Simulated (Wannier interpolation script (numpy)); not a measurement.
# Berry curvature of OsIr

OsIr (space group P6̄m2, No. 187), a = 2.744 Å and c = 4.361 Å. The curvature comes from a PBE run with spin–orbit coupling in Quantum ESPRESSO, interpolated by Wannier functions on 6 × 6 × 3 k-points. The map shows the z component of the Berry curvature of the filled states on the plane through Γ at right angles to z, over one repeat of the reciprocal lattice. Here x lies along a and z along c.

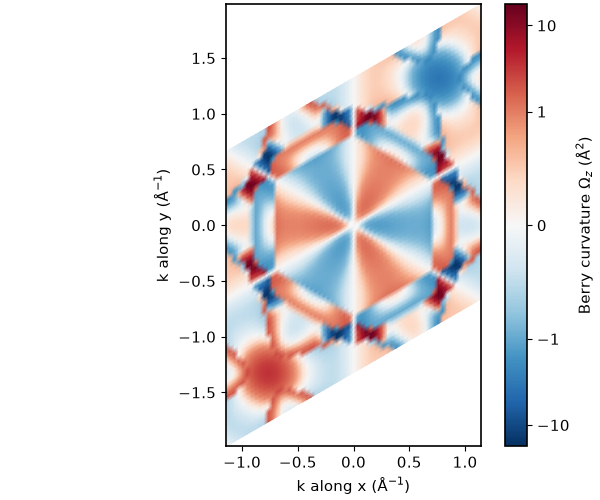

The curvature is uneven: 8 % of the points hold half of its total size. Sampled on 61 × 61 points, the values run from −17.6 to 17.6 Å², and the colour scale is logarithmic away from zero. The points lie 0.044 Å⁻¹ apart; finer structure doesn't show, so thin lines can break up into dashes, and the extremes depend on the spacing. Large values arise where a filled and an empty band nearly touch. The crystal isn't magnetic, so the curvature at −k is the negative of that at k and the sum over the zone vanishes: there is no anomalous Hall effect. The run says nothing on whether this crystal structure is the stable one.

Values given without a source come from calculations.

Measured cost of this study's runs, whether or not they are used above (PBE, spin-orbit, IrOs, 2 atoms, cutoff 857.2 eV), on shared hosts:

| program | run | k-mesh | hardware | wall time |
| --- | --- | --- | --- | --- |
| Quantum ESPRESSO's pw.x | SCF | 9×9×5 | 2 MPI ranks of Arm Neoverse V2 | 54 s |
| Quantum ESPRESSO's pw.x | states at fixed density | 6×6×3 | 2 MPI ranks of Arm Neoverse V2 | 5.8 min |
| Wannier interpolation script | sums over meshes up to 78×78×39 | 6×6×3 | 2 threads of Arm Neoverse V2 | 56 s |

Each time is that of one step. Some steps read the files of earlier runs, which need not all be listed here.
